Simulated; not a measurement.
## MgO (Periclase, Fm-3m): energy less the reference against strain, fitted and tested on a withheld row

The database entry behind the starting cell differs from later determinations by our own check (about 0.1 % long), so it need not match the best structure at ambient conditions.

System: MgO (Periclase, Fm-3m), 1 O and 1 Mg in the cell. From the study “MgO (Periclase, Fm-3m) under uniaxial strain along [110]”.

Method: DFT LDA, scalar-relativistic, plane waves, PAW; PAW set soft_1. Settings shared by all rows: cutoff 420 eV. The PAW files were made for PBE; the program adapts parts of them to the functional of the run, but their partial waves stay those of PBE, an approximation that was not tested in this session. Only the zone centre was solved, so an instability at another wavevector cannot show here.

Stress is positive in compression; energies are extrapolated to zero smearing, and E0 is that at rest; the edges not held and the atoms are relaxed in each cell.

The table, with one value held back:

```csv
strain (%),energy less the reference (meV/atom)
-4,16.36
-3,8.98
-2,3.88
-1,?
0,0.00
1,0.90
2,3.55
3,7.81
4,13.59
```

Choose a law, fit it, and give the withheld energy less the reference (strain = -1 %).

**Law.** Counted from rest, the energy starts with the square of the strain, and a cubic term holds the first anharmonic part. In symbols, E = c2 x² + c3 x³, x in %, with energy less the reference in meV/atom.

**Fit.** Least squares on 7 rows gives c2 = 0.93487 and c3 = -0.021633.

| strain (%) | computed | fit | computed − fit |
| --- | --- | --- | --- |
| -4 | 16.36 | 16.342 | 0.018 |
| -3 | 8.98 | 8.998 | -0.018 |
| -2 | 3.88 | 3.913 | -0.033 |
| 1 | 0.90 | 0.913 | -0.013 |
| 2 | 3.55 | 3.566 | -0.016 |
| 3 | 7.81 | 7.830 | -0.020 |
| 4 | 13.59 | 13.573 | 0.017 |

The cubic term is negative, so stretching costs less than compression of the same size.

**Prediction.** At strain = -1 % the law predicts 0.957 meV/atom. The computed value is 0.94 meV/atom, 0.017 below the prediction. The row lies between fitted rows, so this is an interpolation. The miss is about equal to the rms residual of the fit, 0.020.

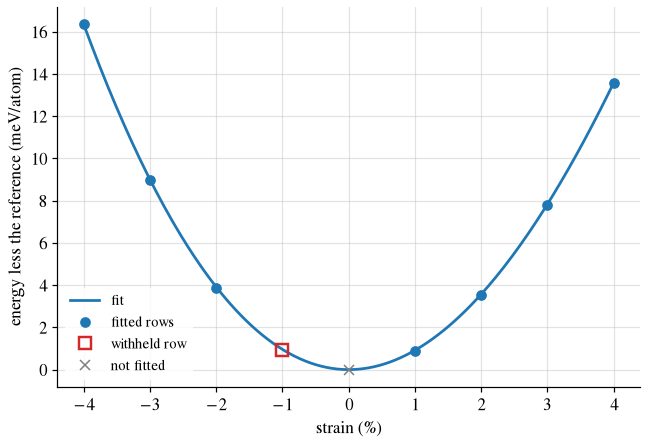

The rows, the fitted law and the withheld row.

Wall times in the study that this comes from, which may hold more runs than are used here (LDA, MgO, 2 atoms, cutoff 420 eV), all on 4 threads of Arm Neoverse V2, shared host:

| run | k-mesh | runs | wall time |
| --- | --- | --- | --- |
| cell relaxation | 10×10×10 | 1 | 1.9 s |
| cell relaxation | 12×12×12 | 9 | 0.71 to 6.1 s each |
| DFPT phonons | 12×12×12 | 9 | 3.5 to 8.4 s each |

[Logs are printed without paths, hosts, clocks, repeated set-up lines and the standing remarks that a program may print on its own settings, such as how far it seeks lower states.]

[Hosts, paths, dates, database ids (printed as entryN), source tags and the programs' standing remarks are cut or masked in the printed files.]
